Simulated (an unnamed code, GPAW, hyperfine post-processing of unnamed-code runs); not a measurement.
# Identifying a paramagnetic centre in BaLiF3

A crystal of BaLiF3 holds a paramagnetic centre. Its spectra are simulated from first-principles parameters (PBE+U).

Powder spectrum at 9.4 GHz, first derivative, Gaussian lines 1 mT wide from peak to peak, natural isotopes.

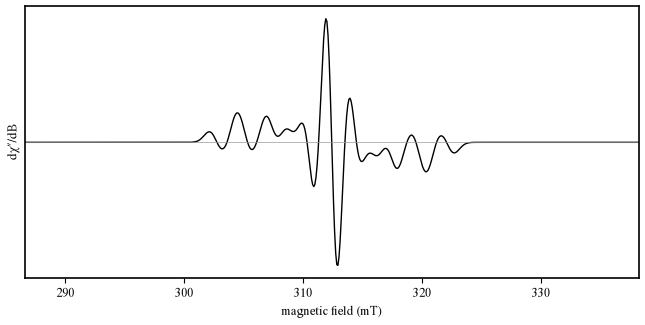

Simulated EPR spectrum at 9.4 GHz.

Extrema, weak ones left out (mT: height): 302.2: +0.09, 303.3: -0.05, 304.5: +0.24, 305.8: -0.06, 307.0: +0.21, 307.9: +0.05, 309.9: +0.16, 310.9: -0.36, 311.9: +1.00, 313.0: -1.00, 314.0: +0.36, 315.0: -0.16, 316.9: -0.05, 317.9: -0.21, 319.1: +0.06, 320.3: -0.24, 321.6: +0.05, 322.7: -0.09.

Powder spectrum at 3.5 GHz, first derivative, Gaussian lines 0.21 mT wide from peak to peak, natural isotopes.

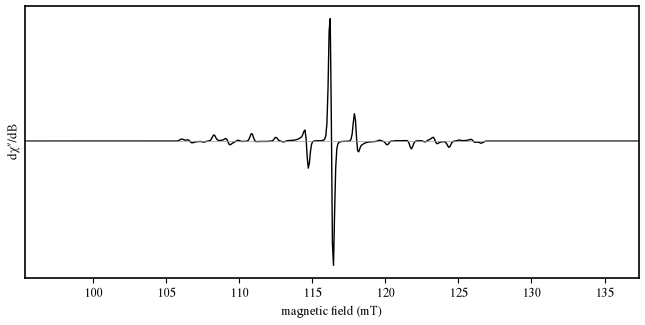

Simulated EPR spectrum at 3.5 GHz.

Extrema, weak ones left out (mT: height): 108.3: +0.05, 110.8: +0.06, 114.5: +0.09, 114.7: -0.22, 116.2: +0.98, 116.4: -1.00, 117.9: +0.22, 118.2: -0.09, 121.8: -0.06, 124.3: -0.05.

ENDOR resolves, among others, these couplings (principal values, MHz): 6 × ¹⁹F: 49.2, 49.2, 163.9; 1 × ⁶¹Ni: 7.4, 7.4, 7.4.

**Question.** What is the centre: which defect, spin and site?

The model behind the spectra: Ni²⁺ on a Li site, cell charge +1, S = 1, g = 2.1495 (isotropic), D = 0. The widest splitting, about 5.4 mT, comes from 6 × ¹⁹F (I = 1/2), each for the field along its own axis, so only some of them split that widely at once. The shift is positive: in a shell more than half full the orbital moment adds to the spin. Other centres could give a similar pattern.

Measured cost of this study's runs, whether or not they are used above (Ba4Li3NiF12, 20 atoms, charge +1), on shared hosts:

| program | run | level | k-mesh | cutoff | hardware | wall time |
| --- | --- | --- | --- | --- | --- | --- |
| unnamed code | relaxation of atoms | PBE+U, spin-polarised | 2×2×2 | 420 eV | 4 threads of Arm Neoverse V1 | 6.6 s |
| unnamed code | SCF and magnetic anisotropy | PBE+U, spin-polarised | 2×2×2 | 420 eV | 4 threads of Arm Neoverse V1 | 92 s |

[Hosts, paths, dates, database ids (printed as entryN), source tags and the programs' standing remarks are cut or masked in the printed files.]
